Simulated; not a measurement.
## Optical-spectrum calculation, with input and output: CuSn

CuSn (4 atoms in the cell), computed with DFT LDA, scalar-relativistic, plane waves, PAW, no spin polarisation.

The structure derives from an entry of the Crystallography Open Database. It belongs to a series of runs on one base structure; here: independent-particle dielectric function. Figures and captions count atoms from 1; the log counts them from 0 in places.

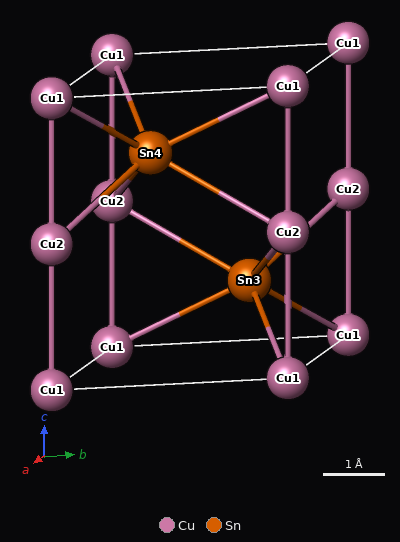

*The input geometry (ball-and-stick view of the cell of the calculation, seen slightly off an axis; atoms are numbered from 1 in the order of the input).*

Near neighbours in the crystal (not all of them lie inside the picture): Cu has 2 Cu at 2.46 Å and 6 Sn at 2.66 Å; Sn has 6 Cu at 2.66 Å.

Input file
```yaml
crystal:
  lattice:
    - [4.07400457, 0.0, 0.0]
    - [-2.037002285, 3.5281914528, 0.0]
    - [0.0, 0.0, 4.9279734014]
  atoms:
    - { symbol: Cu, position: [0.0, 0.0, 0.0] }
    - { symbol: Cu, position: [0.0, 0.0, 0.5] }
    - { symbol: Sn, position: [0.3333333333, 0.6666666667, 0.25] }
    - { symbol: Sn, position: [0.6666666667, 0.3333333333, 0.75] }
basis:
  ecutwfc: 420
kpoints:
  mp_grid: { grid: [12, 12, 8] }
hamiltonian:
  xc: lda
scf:
  occupations: { method: fermi_dirac, width: 0.15 }
  n_extra_bands: 16
output:
  eigenvalues: true
  optics: { e_range: [0, 14], sigma: 0.1, nscf_kmesh: { grid: [18, 18, 14] } }
checkpoint:
  read: start.run
  write: ck
  compress: false
  write_wavefunctions: false
  write_every: 100000
```

Run on 2 threads of Intel Xeon (Sapphire Rapids), 32 GiB of memory available, shared host.

Launch command:
```bash
dft run input.yaml --threads 2 --pin off --max-ram 6144MiB --backend cpu --events-out ev --progress --plain --runs-dir out
```

What the program printed
```
scf.n_extra_bands = 16 over 33 filled bands (N_el = 66.0): the run solves 49 bands
Engine: dft, x86_64-unknown-linux-gnu
Pseudopotentials: kind: paw
Pseudopotential: Cu, paw, valence charge 19, recommended cutoff 420 eV (normal), Cu.paw
Pseudopotential: Sn, paw, valence charge 14, recommended cutoff 420 eV (normal), Sn.paw
Functional definition: SPW92
  exchange = slater_x
  correlation = pw_c
Crystal: 4 atoms, lattice volume = 70.834 Å³
Basis set: ecut = 420 eV, 1385 PW (Γ)
Bands: 49, of which v1, the nominal top of the filled ones, is band 33 counted from 1 (32 counted from 0)
Symmetry: 24 space group operations
Space group: P63/mmc (ITA 194), of the structure as read, at distance tolerance 4.1e-5 Å
k-points: 95 of 1152
Non-local potential: Cu, projectors of the file, l = 0: 3, l = 1: 2, l = 2: 3, l = 3: 1
Non-local potential: Sn, projectors of the file, l = 0: 2, l = 1: 2, l = 2: 2, l = 3: 2
PAW form: soft (Blöchl's): semilocal exchange-correlation on the pseudo side does not see the compensation charge
PAW frozen core: Cu, regenerated for the run's functional, and the local potential with it (the file was generated under x = pbe(κ = 0.804, μ = 0.2195149727645171), c = pbe(β = 0.06672455060314922))
PAW frozen core: Sn, regenerated for the run's functional, and the local potential with it (the file was generated under x = pbe(κ = 0.804, μ = 0.2195149727645171), c = pbe(β = 0.06672455060314922))
PAW one-centre angular grid: Cu, 590 points (default); XC on 64 Gauss nodes
PAW one-centre angular grid: Sn, 590 points (default); XC on 64 Gauss nodes
Initial density: read from a saved state, or passed on in memory by an earlier SCF of this step, an earlier step, the calling program or the single point that the run made first
Initial wavefunctions: pseudopotential atomic-orbital guess
Functional: x = slater, c = lda
iter 1 solved again at ethr=7.12e-8 eV; its pass at ethr=3.10e-3 eV (dr2=4.70e-5 eV) is discarded
SCF iter   1: F=—  HF=-24870.774666 eV  |F-HF|=—  |Δ(HF+E_count)|=         —  Δρ=2.43e-7  dr2=3.09e-11  ethr=7.12e-8  ⟨swp⟩=4.5  Hψ=32828  notcnv=0  defer=1
eigensolver tolerance schedule: the retry pair's looser diagonalisation over-reported the residual by 1518498.09 of it (diagonalisation noise at an unbounded share of the residual, at the tolerance the schedule requests for it); recorded, not acted on — ethr = c·dr2/N_el stays at c = 1.0e-1
preconditioner: auto → Kerker (q_TF=auto, 2.696 Å⁻¹)  [metal: Δε(μ)=0.022 eV  Ē_g=20.144 eV  σ=0.150 eV  W_gap=0.04  n_scr=22 (ndim 8)  ℏωp=31.2 eV  f_vac=0.007  D(μ)=1.27/eV (n_scr^D=8)]
SCF iter   2: F=—  HF=-24870.774668 eV  |F-HF|=—  |Δ(HF+E_count)|=   2.11e-6  Δρ=1.72e-7  dr2=8.79e-12  ethr=1.00e-12  ⟨swp⟩=3.4  Hψ=10961  notcnv=0
iter 3 did not close the SCF: its close was put off for the readings that it lacked (scf_convergence_deferred on its scf_iter line)
SCF iter   3: F=-24870.774668 eV  HF=-24870.774668 eV  |F-HF|=3.64e-12  |Δ(HF+E_count)|=    0.00e0  Δρ=7.65e-8  dr2=2.09e-12  ethr=1.00e-12  ⟨swp⟩=1.0  Hψ=4594  notcnv=0
iter 4 did not close the SCF: its close was put off for the readings that it lacked (scf_convergence_deferred on its scf_iter line)
SCF iter   4: F=-24870.774668 eV  HF=-24870.774668 eV  |F-HF|=0.00e0  |Δ(HF+E_count)|=  7.28e-12  Δρ=4.64e-8  dr2=1.02e-12  ethr=1.00e-12  ⟨swp⟩=1.0  Hψ=4577  notcnv=0
iter 5 did not close the SCF: its close was put off for the readings that it lacked (scf_convergence_deferred on its scf_iter line)
SCF iter   5: F=-24870.774668 eV  HF=-24870.774668 eV  |F-HF|=3.64e-12  |Δ(HF+E_count)|=  7.28e-12  Δρ=2.99e-8  dr2=4.73e-13  ethr=1.00e-12  ⟨swp⟩=1.0  Hψ=4577  notcnv=0
iter 6 did not close the SCF: its close was put off for the readings that it lacked (scf_convergence_deferred on its scf_iter line)
SCF iter   6: F=-24870.774668 eV  HF=-24870.774668 eV  |F-HF|=7.28e-12  |Δ(HF+E_count)|=  1.46e-11  Δρ=2.63e-8  dr2=3.62e-13  ethr=1.00e-12  ⟨swp⟩=1.0  Hψ=4585  notcnv=0
SCF iter   7: F=-24870.774668 eV  HF=-24870.774668 eV  |F-HF|=7.28e-12  |Δ(HF+E_count)|=  1.46e-11  Δρ=2.09e-8  dr2=2.29e-13  ethr=1.00e-12  ⟨swp⟩=3.6  Hψ=12601  notcnv=0
SCF 1 converged in 7 iterations: F = -24870.774668 eV  dr2 = 2.29e-13
  greatest PAW one-centre occupation: 1.000 electrons in one spin orbital (limit 2), on the Cu atom at site 1 (counted from 0), in its partial waves of l = 0
```

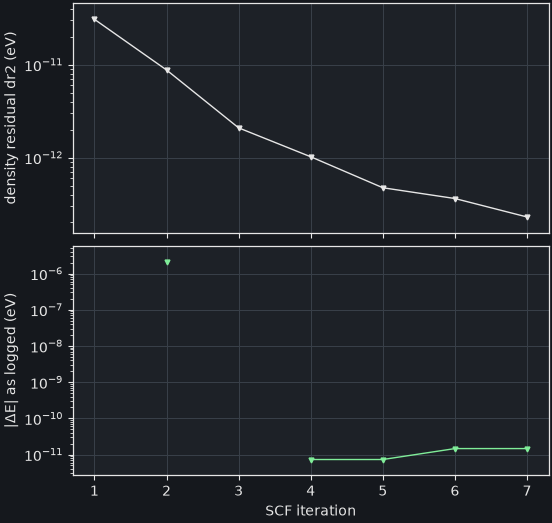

*Convergence of the self-consistent field: density residual dr2 and size of the energy change against the SCF iteration.*

The residual falls at every step.

```
NSCF: frozen V_eff on 296 k-points
Optics k sum: 0 of 296 k-points
Optics k sum: 15 of 296 k-points
Optics k sum: 30 of 296 k-points
Optics k sum: 45 of 296 k-points
Optics k sum: 60 of 296 k-points
Optics k sum: 74 of 296 k-points
Optics k sum: 89 of 296 k-points
Optics k sum: 104 of 296 k-points
Optics k sum: 119 of 296 k-points
Optics k sum: 134 of 296 k-points
Optics k sum: 148 of 296 k-points
Optics k sum: 163 of 296 k-points
Optics k sum: 178 of 296 k-points
Optics k sum: 193 of 296 k-points
Optics k sum: 208 of 296 k-points
Optics k sum: 222 of 296 k-points
Optics k sum: 237 of 296 k-points
Optics k sum: 252 of 296 k-points
Optics k sum: 267 of 296 k-points
Optics k sum: 282 of 296 k-points
Optics k sum: 296 of 296 k-points
Optics k sum: 0 of 296 k-points
Optics k sum: 15 of 296 k-points
Optics k sum: 30 of 296 k-points
Optics k sum: 45 of 296 k-points
Optics k sum: 60 of 296 k-points
Optics k sum: 74 of 296 k-points
Optics k sum: 89 of 296 k-points
Optics k sum: 104 of 296 k-points
Optics k sum: 119 of 296 k-points
Optics k sum: 134 of 296 k-points
Optics k sum: 148 of 296 k-points
Optics k sum: 163 of 296 k-points
Optics k sum: 178 of 296 k-points
Optics k sum: 193 of 296 k-points
Optics k sum: 208 of 296 k-points
Optics k sum: 222 of 296 k-points
Optics k sum: 237 of 296 k-points
Optics k sum: 252 of 296 k-points
Optics k sum: 267 of 296 k-points
Optics k sum: 282 of 296 k-points
Optics k sum: 296 of 296 k-points
Optics k sum: 0 of 296 k-points
Optics k sum: 15 of 296 k-points
Optics k sum: 30 of 296 k-points
Optics k sum: 45 of 296 k-points
Optics k sum: 60 of 296 k-points
Optics k sum: 74 of 296 k-points
Optics k sum: 89 of 296 k-points
Optics k sum: 104 of 296 k-points
Optics k sum: 119 of 296 k-points
Optics k sum: 134 of 296 k-points
Optics k sum: 148 of 296 k-points
Optics k sum: 163 of 296 k-points
Optics k sum: 178 of 296 k-points
Optics k sum: 193 of 296 k-points
Optics k sum: 208 of 296 k-points
Optics k sum: 222 of 296 k-points
Optics k sum: 237 of 296 k-points
Optics k sum: 252 of 296 k-points
Optics k sum: 267 of 296 k-points
Optics k sum: 282 of 296 k-points
Optics k sum: 296 of 296 k-points
SCF converged after 7 iterations
Free energy (F): -24870.774668 eV
Harris-Foulkes:  -24870.774668 eV  (|F-HF|=7.28e-12)
Internal energy: -24870.680113 eV  (E = F + TS)
E sigma→0 (E₀):  -24870.727390 eV
Entropy (-TS):   -0.094555 eV (-23.639 meV/atom)
Fermi energy:    13.933224 eV
--- Per-component energies (eV) ---
  E_band       = -927.139331
  E_kinetic    = 981.886067
  E_local      = -11427.959554  (includes V_loc(G=0)·N_el)
  E_nonlocal   = 731.870897
  E_hartree    = 5417.851396
  E_xc         = -938.467520
  E_vxc        = -431.511030  (∫ρ·V_xc dr)
  E_paw        = -11178.058736  (= ΣΔE_a)
  E_vpaw       = -1617.128956  (= ΣTr[D̂ρ^β])
  E_aug_tail   = 0.000449  (compensation charges beyond the density's cutoff)
  E_ewald      = -8459.552228
  E_core_change = 1.749117  (= ΣΔE_core)
  E_smearing   = -0.094555  (= −TS)
  E_closure    = -0.000000  (closes the sum)
  Σ components = -24870.774668   (vs F -24870.774668, Δ=0.00e0)
--- Band table (eV; the first three rows and the last of 95) ---
  k-point 0: bands = ["-98.6511", "-98.6432", "-56.4806", "-56.4788", "-56.4788", "-56.4709", "-56.4709", "-56.3928", "-7.4810", "-7.4810", "-7.4434", "-7.4043", "-7.4043", "-7.3974", "-7.3974", "-7.3759", "-7.3481", "-7.3481", "2.3886", "8.0912", "8.5705", "9.2340", "9.2959", "9.2959", "9.9057", "9.9057", "10.3764", "10.3764", "10.9566", "10.9566", "12.5634", "15.0213", "15.0213", "16.3035", "16.3035", "17.4507", "18.0312", "20.0033", "21.4501", "21.4501", "21.6114", "21.6114", "22.3452", "24.4148", "24.4148", "24.7872", "24.7872", "25.3032", "25.5519"]
  k-point 1: bands = ["-98.6508", "-98.6435", "-56.4785", "-56.4785", "-56.4773", "-56.4712", "-56.4712", "-56.3961", "-7.4816", "-7.4816", "-7.4404", "-7.4059", "-7.4059", "-7.3986", "-7.3986", "-7.3779", "-7.3450", "-7.3450", "2.4890", "7.0620", "9.2955", "9.3358", "9.3358", "9.4846", "9.9351", "9.9351", "10.3413", "10.3413", "10.8881", "10.8881", "12.7285", "15.1443", "15.1443", "16.3311", "16.3311", "17.5831", "18.0562", "19.6091", "21.0363", "21.0363", "21.1726", "21.1726", "21.8464", "25.0266", "25.0266", "25.3946", "25.3946", "25.8550", "26.0609"]
  k-point 2: bands = ["-98.6499", "-98.6443", "-56.4777", "-56.4777", "-56.4721", "-56.4721", "-56.4678", "-56.4057", "-7.4807", "-7.4807", "-7.4320", "-7.4244", "-7.4244", "-7.3845", "-7.3845", "-7.3841", "-7.3419", "-7.3419", "2.7893", "5.8930", "9.4513", "9.4513", "9.4708", "10.0199", "10.0199", "10.1377", "10.2354", "10.2354", "10.7168", "10.7168", "13.3933", "15.4709", "15.4709", "16.3924", "16.3924", "17.9699", "18.0116", "18.8304", "20.3082", "20.3082", "20.3788", "20.3788", "21.0377", "24.2105", "26.3513", "26.3513", "26.7079", "26.7079", "27.6413"]
  k-point 94: bands = ["-98.6471", "-98.6471", "-56.4750", "-56.4750", "-56.4749", "-56.4749", "-56.4368", "-56.4368", "-7.4490", "-7.4490", "-7.4273", "-7.4273", "-7.3863", "-7.3863", "-7.3840", "-7.3840", "-7.3645", "-7.3645", "6.2918", "6.2918", "8.8897", "8.8897", "9.1184", "9.1184", "10.0660", "10.0660", "10.2926", "10.2926", "10.3534", "10.3534", "11.0625", "11.0625", "11.4173", "11.4173", "19.8441", "19.8441", "22.0177", "22.0177", "22.3772", "22.3772", "23.0527", "23.0527", "23.2633", "23.2633", "24.5396", "24.5396", "32.4115", "32.4115", "32.5948"]
```

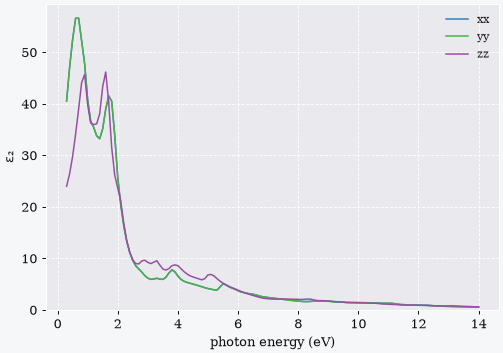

*Imaginary part of the dielectric function from interband transitions of independent particles.*

Its largest value, about 51 on average over the axes, is at 0.7 eV.

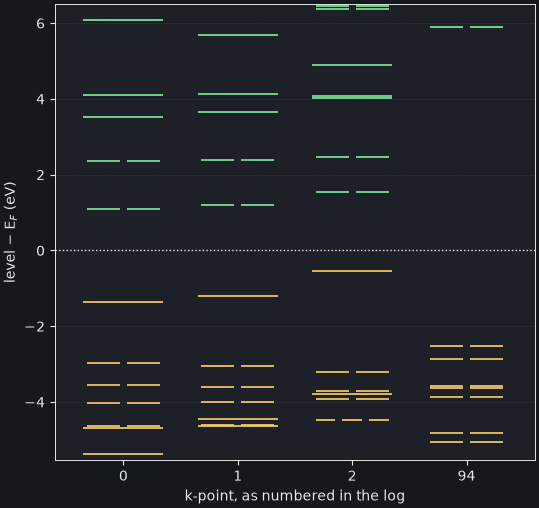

*Kohn–Sham levels near the Fermi level (dotted) at the few k-points that the log prints; levels within 0.02 eV of each other stand side by side.*

The system is metallic on the full mesh.

Key numbers

```csv
quantity,value
outcome,converged
space group (tolerance 0.01 Å),P6₃/mmc (194)
electrons treated,66
free energy,−24870.7747 eV
Fermi energy,13.933 eV
gap on the k-point mesh,none (metallic)
wall time,9.6 min (CPU time 13 min)
peak memory,3.7 GiB
```

Notes

Results for this metal are sensitive to the k-point mesh. The program warns: the optical spectrum is taken on partly filled bands.
